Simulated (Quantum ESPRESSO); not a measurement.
# Infrared lines of KF

Carobbiite (KF, space group Fm3̄m, No. 225), with a = 5.302 Å. The modes were computed with PBEsol in Quantum ESPRESSO, at the computed lattice constants. Each line is drawn with a width of 10 cm⁻¹, chosen for the plot; the lines are those of transverse modes, and the longitudinal ones of polar modes lie higher.

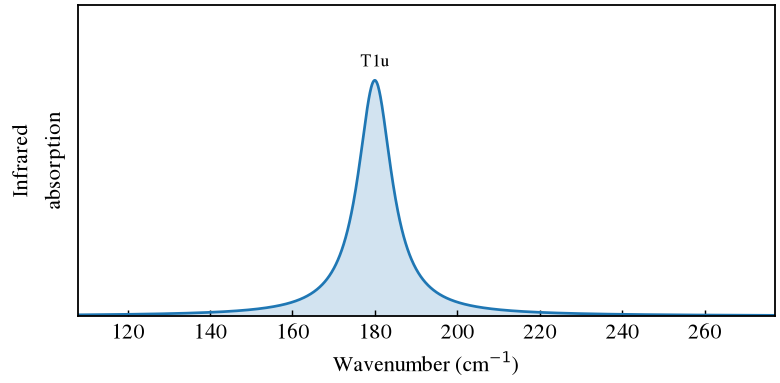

With two atoms in the primitive cell there are 3 optical modes. The two transverse ones lie at 180.0 cm⁻¹; the longitudinal one is lifted by its electric field.

Measured cost of this study's runs, whether or not they are used above (PBEsol, KF, 2 atoms, k-mesh 6×6×6, cutoff 84 Ry), on shared hosts:

| program | run | hardware | wall time |
| --- | --- | --- | --- |
| Quantum ESPRESSO's pw.x | SCF | 4 MPI ranks of Intel Xeon at 2.50GHz (Skylake/Cascade Lake) | 15 s |
| Quantum ESPRESSO's ph.x | phonons by linear response | 4 MPI ranks of Intel Xeon at 2.50GHz (Skylake/Cascade Lake) | 3.2 min |
| Quantum ESPRESSO's dynmat.x | zone-centre modes, IR and Raman | 1 thread of Intel Xeon at 2.50GHz (Skylake/Cascade Lake) | 0.67 s |

Each time is that of one step. Some steps read the files of earlier runs, which need not all be listed here.

[This study's Quantum ESPRESSO runs used version 7.5.]
